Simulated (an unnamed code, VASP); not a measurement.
# Cross-check of CdSe (Cadmoselite) between VASP and the unnamed code, part 2 of 3

Wanted: the spread between two codes on one cell, functional and k mesh.  Valence electrons are named where the data sets of a main pair hold unlike numbers.

VASP 6.6.1 and the unnamed code.

So far. Step 3 (VASP: band structure, LDA): Spin-orbit coupling is off here; it would split degenerate levels, and it lifts a valence top of Se p states by about 0.1 eV. The PAW data sets were made with PBE, though LDA sets exist; pressures can shift by 1 GPa and more with it. Step 4 (Differences): The forces differ by 1.8 meV/Å r.m.s., which is 6.7 % of the r.m.s. force of 0.027 eV/Å (both taken over all components).

**6. VASP: band structure, PBE**

Level of this step: PBE; plane waves and PAW (Cd, Se) (VASP).

Levels along a path test the potential and the projectors away from the mesh points.

Contents of INCAR:

```
SYSTEM = CdSe
PREC = Accurate
ENCUT = 400
EDIFF = 1E-06
NELM = 100
ISMEAR = 0
SIGMA = 0.02
LREAL = .FALSE.
ALGO = Normal
GGA = PE
NBANDS = 32
LORBIT = 11
LWAVE = .FALSE.
LCHARG = .FALSE.
KPAR = 4
NCORE = 2
```

Contents of POSCAR:

```
CdSe
1.0
    4.2990000000      0.0000000000      0.0000000000
   -2.1495000000      3.7230432109      0.0000000000
    0.0000000000      0.0000000000      7.0100000000
Cd Se
2 2
Direct
    0.3333333333      0.6666666667      0.0000000000
    0.6666666667      0.3333333333      0.5000000000
    0.3333333333      0.6666666667      0.3767900000
    0.6666666667      0.3333333333      0.8767900000
```

Contents of KPOINTS:

```
Automatic mesh
0
Gamma
4 4 2
0 0 0
```

Contents of KPOINTS_OPT:

```
Line mode
16
Line-mode
Reciprocal
  0.00000000   0.00000000   0.00000000 GAMMA
  0.50000000   0.00000000   0.00000000 M

  0.50000000   0.00000000   0.00000000 M
  0.33333333   0.33333333   0.00000000 K

  0.33333333   0.33333333   0.00000000 K
  0.00000000   0.00000000   0.00000000 GAMMA

  0.00000000   0.00000000   0.00000000 GAMMA
  0.00000000   0.00000000   0.50000000 A

  0.00000000   0.00000000   0.50000000 A
  0.50000000   0.00000000   0.50000000 L

  0.50000000   0.00000000   0.50000000 L
  0.33333333   0.33333333   0.50000000 H

  0.33333333   0.33333333   0.50000000 H
  0.00000000   0.00000000   0.50000000 A

  0.50000000   0.00000000   0.50000000 L
  0.50000000   0.00000000   0.00000000 M

  0.33333333   0.33333333   0.00000000 K
  0.33333333   0.33333333   0.50000000 H
```

Potentials, in the order of the species: Cd and Se (PBE family, release 64).

Command:

```
$ mpirun -np 8 vasp_std
```

Numbers of over 12 decimals in the logs are rounded to 6 here.

The program printed:

```text
[banner, memory and clock lines left out]
running    8 mpi-ranks, on    1 nodes
[...]
LDA part: xc-table for (Slater+PW92), standard interpolation
 POSCAR, INCAR and KPOINTS ok, starting setup
[...]
entering main loop
       N       E                     dE             d eps       ncg     rms          rms(c)
DAV:   1     0.204618161940E+03    0.20462E+03   -0.14636E+04   520   0.828E+02
DAV:   2    -0.197089795378E+01   -0.20659E+03   -0.19832E+03   600   0.241E+02
DAV:   3    -0.115780837834E+02   -0.96072E+01   -0.95624E+01   616   0.532E+01
DAV:   4    -0.116320371511E+02   -0.53953E-01   -0.53949E-01   560   0.388E+00
[...]
DAV:  12    -0.108606598075E+02   -0.39091E-05   -0.47180E-06   616   0.167E-02    0.856E-03
DAV:  13    -0.108606617189E+02   -0.19114E-05   -0.41501E-06   504   0.118E-02    0.205E-03
DAV:  14    -0.108606618566E+02   -0.13774E-06   -0.12256E-07   424   0.191E-03
   1 F= -.10860662E+02 E0= -.10860662E+02  d E =-.155660E-26
 Start KPOINTS_OPT (optional k-point list driver)
k-point batch [1-8\144]
       N       E                     dE             ncg
DAV:   1     0.296643684218E+03   -0.80146E+03      512
DAV:   2    -0.139387356063E+04   -0.16905E+04      600
DAV:   3    -0.147327856062E+04   -0.79405E+02      576
DAV:   4    -0.147375635147E+04   -0.47779E+00      568
DAV:   5    -0.147375946723E+04   -0.31158E-02      592
DAV:   6    -0.147375951047E+04   -0.43239E-04      576
DAV:   7    -0.147375951135E+04   -0.87916E-06      520
[...]
k-point batch [137-144\144]
       N       E                     dE             ncg
DAV:   1     0.166397755105E+03   -0.81240E+04      512
DAV:   2    -0.149436449249E+04   -0.16608E+04      592
DAV:   3    -0.156869491790E+04   -0.74330E+02      616
DAV:   4    -0.156908357565E+04   -0.38866E+00      584
DAV:   5    -0.156908600290E+04   -0.24272E-02      640
DAV:   6    -0.156908603327E+04   -0.30377E-04      576
DAV:   7    -0.156908603377E+04   -0.49958E-06      576
```

Hardware: 8 MPI ranks of AMD EPYC 7R43 (Zen 3), shared host.

Parts of OUTCAR (step 6):

```text
  Total        2.2392682      2.2392682      1.9070468      0.0000000      0.0000000      0.0000000
  in kB       31.9766639     31.9766639     27.2325556      0.0000000      0.0000000      0.0000000
  external PRESSURE =      30.3952945 kB  Pullay stress =       0.0000000 kB

 POSITION                                       TOTAL-FORCE (eV/Angst)
 -----------------------------------------------------------------------------------
     -0.00000      2.48203      0.00000        -0.000000     -0.000000      0.051886
      2.14950      1.24101      3.50500         0.000000      0.000000      0.051886
     -0.00000      2.48203      2.64130        -0.000000      0.000000     -0.051886
      2.14950      1.24101      6.14630         0.000000      0.000000     -0.051886
 -----------------------------------------------------------------------------------
    total drift:                               -0.000000      0.000000     -0.000296

  FREE ENERGIE OF THE ION-ELECTRON SYSTEM (eV)
  ---------------------------------------------------
  free  energy   TOTEN  =       -10.8606618566 eV

  energy  without entropy=      -10.8606618566  energy(sigma->0) =      -10.86066186

[... 2 parts as in an earlier step ...]

[... 1 further part left out ...]
[key lines of the parts left out:]
E-fermi :   1.1296
```

At this level the cell is under a pressure of 3.0 GPa, so at these settings it is away from equilibrium.

**7. The unnamed code: band structure, PBE**

The same cell, functional, mesh and smearing now go to the unnamed code, which takes its cutoff from its data sets.

Contents of input.yaml:

```yaml
crystal:
  lattice:
    - [4.299, 0.0, 0.0]
    - [-2.1495, 3.7230432109, 0.0]
    - [0.0, 0.0, 7.01]
  atoms:
    - { symbol: Cd, position: [0.3333333333, 0.6666666667, 0.0] }
    - { symbol: Cd, position: [0.6666666667, 0.3333333333, 0.5] }
    - { symbol: Se, position: [0.3333333333, 0.6666666667, 0.37679] }
    - { symbol: Se, position: [0.6666666667, 0.3333333333, 0.87679] }
hamiltonian:
  xc: pbe
  pseudopotentials: { kind: paw }
kpoints:
  mp_grid: { grid: [4, 4, 2] }
  band_path:
    path:
      - [0.0, 0.0, 0.0]
      - [0.13333, 0.0, 0.0]
      - [0.3, 0.0, 0.0]
      - [0.46667, 0.0, 0.0]
      - [0.46667, 0.06667, 0.0]
      - [0.41111, 0.17778, 0.0]
      - [0.35556, 0.28889, 0.0]
      - [0.28889, 0.28889, 0.0]
      - [0.17778, 0.17778, 0.0]
      - [0.06667, 0.06667, 0.0]
      - [0.0, 0.0, 0.03333]
      - [0.0, 0.0, 0.2]
      - [0.0, 0.0, 0.36667]
      - [0.0, 0.0, 0.5]
      - [0.16667, 0.0, 0.5]
      - [0.3, 0.0, 0.5]
      - [0.46667, 0.0, 0.5]
      - [0.46667, 0.06667, 0.5]
      - [0.41111, 0.17778, 0.5]
      - [0.35556, 0.28889, 0.5]
      - [0.28889, 0.28889, 0.5]
      - [0.17778, 0.17778, 0.5]
      - [0.06667, 0.06667, 0.5]
      - [0.5, 0.0, 0.46667]
      - [0.5, 0.0, 0.3]
      - [0.5, 0.0, 0.13333]
      - [0.33333, 0.33333, 0.0]
      - [0.33333, 0.33333, 0.16667]
      - [0.33333, 0.33333, 0.33333]
      - [0.33333, 0.33333, 0.5]
    npoints: 1
scf:
  occupations: { method: gaussian, width: 0.02 }
  n_extra_bands: 8
output:
  forces: true
  stress: true
  eigenvalues: true
```

Command:

```
$ dft run input.yaml --threads 2 --pin off --max-ram 4608MiB --backend cpu --events-out ev --progress --plain --runs-dir out
```

The program printed:

```text
[...]
Crystal: 4 atoms, lattice volume = 112.198 Å³
Basis set: ecut = 420 eV, 2189 PW (Γ), exchange–correlation on 60×60×96 points (8 copies of the dense FFT grid, shifted against one another)
Bands: 44, of which v1, the nominal top of the filled ones, is band 36 counted from 1 (35 counted from 0)
Symmetry: 12 space group operations
[...]
k-points: 8 of 32
[...]
k-point 0: bands = [... 32 lower, 6.7693, 7.4901, 7.5332, 7.5332, 8.2030, 9.7220, 13.3934, 13.3934, ... 4 higher]
  k-point 1: bands = [... 32 lower, 7.1338, 7.1338, 7.1338, 7.1338, 9.9020, 9.9020, 13.3759, 13.3759, ... 4 higher]
  k-point 2: bands = [... 32 lower, 5.3892, 6.1631, 7.0217, 7.1405, 10.1300, 11.0057, 12.6840, 13.4398, ... 4 higher]
  k-point 7: bands = [... 32 lower, 5.4690, 5.4690, 6.3307, 6.3307, 11.2552, 11.2552, 13.0596, 13.0596, ... 4 higher]
[key lines of the parts left out:]
SCF converged after 6 iterations
Free energy (F): -27449.474565 eV
Fermi energy:    7.868297 eV
P = ⅓ Tr σ = 3.0922 GPa (30.922 kbar)
```

Elapsed: 5 s, on 2 threads of AMD EPYC 7B13 (Zen 3), shared host; peak memory 0.46 GiB; 7.5 s of CPU time.

**8. Side by side**

What differs besides the data sets and the points named for the pairs above, as far as they apply: the data sets hold 72 valence electrons in the unnamed code (on its default PAW (the set named soft_2) files) and 36 in VASP; VASP leaves aspherical gradient terms in its spheres out (LASPH is not set), the unnamed code keeps them. Total energies have different zeros and are not compared.

Both answers:

| quantity | unnamed code | VASP | difference |
| --- | --- | --- | --- |
| pressure (GPa) | 3.09 | 3.04 | +0.05 |
| gap over the path points (eV) | 0.670 | 0.667 | +0.003 |

Forces (eV/Å; atoms numbered as in POSCAR):

| atom | unnamed code x, y, z | VASP x, y, z |
| --- | --- | --- |
| Cd1 | 0.000, 0.000, 0.050 | 0.000, 0.000, 0.052 |
| Cd2 | 0.000, 0.000, 0.050 | 0.000, 0.000, 0.052 |
| Se3 | 0.000, 0.000, -0.050 | 0.000, 0.000, -0.052 |
| Se4 | 0.000, 0.000, -0.050 | 0.000, 0.000, -0.052 |

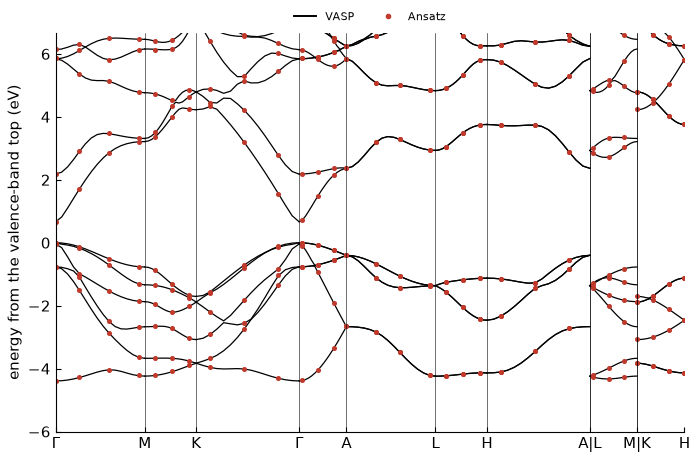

Bands from VASP (lines) and levels from the unnamed code (dots). Dots without a line are higher empty bands that the VASP plot leaves out.

Levels at points of the path, from each program's valence-band top (eV; 4 filled, then empty):

| k (reciprocal lattice) | unnamed code | VASP |
| --- | --- | --- |
| 0.000 0.000 0.000 | -0.76 -0.04 0.00 0.00 0.67 2.19 5.86 | -0.77 -0.04 0.00 0.00 0.67 2.18 5.84 |
| 0.133 0.000 0.000 | -1.09 -0.98 -0.17 -0.13 1.71 2.90 5.37 | -1.09 -0.99 -0.17 -0.13 1.71 2.90 5.36 |
| 0.300 0.000 0.000 | -2.50 -1.53 -0.71 -0.51 2.86 3.47 5.13 | -2.50 -1.54 -0.71 -0.51 2.86 3.46 5.13 |
| 0.467 0.000 0.000 | -2.67 -1.86 -1.30 -0.76 3.21 3.33 4.79 | -2.68 -1.86 -1.31 -0.76 3.21 3.32 4.78 |
| 0.467 0.067 0.000 | -2.65 -1.96 -1.35 -0.88 3.36 3.51 4.74 | -2.66 -1.96 -1.36 -0.88 3.36 3.49 4.73 |
| 0.411 0.178 0.000 | -2.72 -2.20 -1.49 -1.32 4.00 4.35 4.52 | -2.73 -2.21 -1.50 -1.33 4.00 4.34 4.51 |
| 0.356 0.289 0.000 | -3.03 -2.02 -1.75 -1.66 4.26 4.65 4.85 | -3.04 -2.02 -1.75 -1.67 4.25 4.65 4.86 |
| 0.289 0.289 0.000 | -2.91 -2.19 -1.59 -1.56 4.33 4.46 4.88 | -2.92 -2.20 -1.59 -1.57 4.32 4.46 4.89 |
| 0.178 0.178 0.000 | -2.55 -1.82 -0.80 -0.71 3.19 4.21 5.15 | -2.56 -1.83 -0.80 -0.71 3.19 4.21 5.14 |
| 0.067 0.067 0.000 | -1.04 -0.82 -0.14 -0.11 1.55 2.77 5.46 | -1.04 -0.83 -0.14 -0.11 1.55 2.77 5.45 |

The forces differ by 1.4 meV/Å r.m.s., which is 4.6 % of the r.m.s. force of 0.030 eV/Å (both taken over all components). Among the levels compared at these points, filled levels agree within 10 meV and empty ones within 15 meV. The unnamed code's pressure holds a Pulay correction of 0.04 GPa; VASP's holds none.

**9. VASP: band structure, PBE, spin-orbit coupling**

The same path points are solved in both programs, so levels can be compared one by one.

Edit INCAR of step 6 so:

```diff
@@ -10,3 +10,8 @@
 GGA = PE
-NBANDS = 32
+LNONCOLLINEAR = .TRUE.
+MAGMOM = 0 0 0 0 0 0 0 0 0 0 0 0
+NBANDS = 48
+GGA_COMPAT = .FALSE.
+LASPH = .TRUE.
+LSORBIT = .TRUE.
 LORBIT = 11
```

POSCAR is that of step 6.

Contents of KPOINTS:

```
Automatic mesh
0
Gamma
4 4 3
0 0 0
```

KPOINTS_OPT is that of step 6.

Command:

```
$ mpirun -np 8 vasp_ncl
```

The program printed:

```text
[... set-up lines as in an earlier step ...]
 entering main loop
       N       E                     dE             d eps       ncg     rms          rms(c)
DAV:   1     0.217528631251E+03    0.21753E+03   -0.14811E+04  1160   0.110E+03
DAV:   2     0.130421647264E+01   -0.21622E+03   -0.21023E+03  1296   0.306E+02
DAV:   3    -0.116073624346E+02   -0.12912E+02   -0.12842E+02  1360   0.745E+01
DAV:   4    -0.117300904274E+02   -0.12273E+00   -0.12263E+00  1304   0.686E+00
[...]
DAV:  13    -0.109611220096E+02    0.67458E-05   -0.22325E-05  1280   0.370E-02    0.604E-03
DAV:  14    -0.109611230497E+02   -0.10401E-05   -0.54314E-06  1264   0.144E-02    0.354E-03
DAV:  15    -0.109611230830E+02   -0.33323E-07   -0.17377E-07   880   0.382E-03
   1 F= -.10961123E+02 E0= -.10961123E+02  d E =-.503043E-16  mag=    -0.0000     0.0000     0.0000
 Start KPOINTS_OPT (optional k-point list driver)
k-point batch [1-12\144]
       N       E                     dE             ncg
DAV:   1     0.535972646184E+03   -0.20481E+04     1160
DAV:   2    -0.208741366115E+04   -0.26234E+04     1312
DAV:   3    -0.223916300006E+04   -0.15175E+03     1360
DAV:   4    -0.224088222078E+04   -0.17192E+01     1336
DAV:   5    -0.224090342041E+04   -0.21200E-01     1328
DAV:   6    -0.224090388964E+04   -0.46923E-03     1336
DAV:   7    -0.224090390571E+04   -0.16073E-04     1168
DAV:   8    -0.224090390611E+04   -0.40213E-06      952
[...]
k-point batch [133-144\144]
       N       E                     dE             ncg
DAV:   1     0.268786881032E+03   -0.11561E+05     1176
DAV:   2    -0.222236862653E+04   -0.24912E+04     1264
DAV:   3    -0.235655748530E+04   -0.13419E+03     1392
DAV:   4    -0.235776794117E+04   -0.12105E+01     1224
DAV:   5    -0.235777628085E+04   -0.83397E-02     1288
DAV:   6    -0.235777637566E+04   -0.94818E-04     1264
DAV:   7    -0.235777637726E+04   -0.16010E-05     1104
DAV:   8    -0.235777637730E+04   -0.39580E-07      872
```

Parts of OUTCAR (step 9):

```text
  Total        2.2372620      2.2372620      1.9372272      0.0000000      0.0000000      0.0000000
  in kB       31.9480150     31.9480150     27.6635302      0.0000000      0.0000000      0.0000000
  external PRESSURE =      30.5198534 kB  Pullay stress =       0.0000000 kB

 POSITION                                       TOTAL-FORCE (eV/Angst)
 -----------------------------------------------------------------------------------
     -0.00000      2.48203      0.00000        -0.000000      0.000000      0.049599
      2.14950      1.24101      3.50500        -0.000000      0.000000      0.049599
     -0.00000      2.48203      2.64130        -0.000000      0.000000     -0.049599
      2.14950      1.24101      6.14630         0.000000     -0.000000     -0.049599
 -----------------------------------------------------------------------------------
    total drift:                               -0.000000      0.000000     -0.000227

  FREE ENERGIE OF THE ION-ELECTRON SYSTEM (eV)
  ---------------------------------------------------
  free  energy   TOTEN  =       -10.9611230830 eV

  energy  without entropy=      -10.9611230830  energy(sigma->0) =      -10.96112308

 magnetization (x)
# of ion       s       p       d       tot
------------------------------------------
    1        0.000   0.000   0.000   0.000
    2        0.000  -0.000   0.000  -0.000
    3        0.000  -0.000   0.000  -0.000
    4       -0.000   0.000   0.000   0.000
--------------------------------------------------
tot          0.000  -0.000   0.000   0.000

 magnetization (y)
# of ion       s       p       d       tot
------------------------------------------
    1        0.000   0.000   0.000   0.000
    2        0.000  -0.000   0.000  -0.000
    3        0.000   0.000   0.000   0.000
    4        0.000   0.000   0.000   0.000
--------------------------------------------------
tot          0.000  -0.000   0.000  -0.000

 magnetization (z)
# of ion       s       p       d       tot
------------------------------------------
    1        0.000  -0.000   0.000   0.000
    2        0.000  -0.000  -0.000  -0.000
    3       -0.000   0.000   0.000   0.000
    4       -0.000  -0.000   0.000  -0.000
--------------------------------------------------
tot          0.000  -0.000   0.000   0.000

[... 1 part as in an earlier step ...]

[... 2 further parts left out ...]
[key lines of the parts left out:]
E-fermi :   1.2084
```

At this level the cell is under a pressure of 3.1 GPa, so at these settings it is away from equilibrium.

[end of part 2 of 3]

[Lines on the potential files, build, host, timing and source positions are cut from VASP's logs without a mark.]

[Logs are printed without paths, hosts, clocks, repeated set-up lines and the standing remarks that a program may print on its own settings, such as how far it seeks lower states.]

[Hosts, paths, dates, database ids (printed as entryN), source tags and the programs' standing remarks are cut or masked in the printed files.]
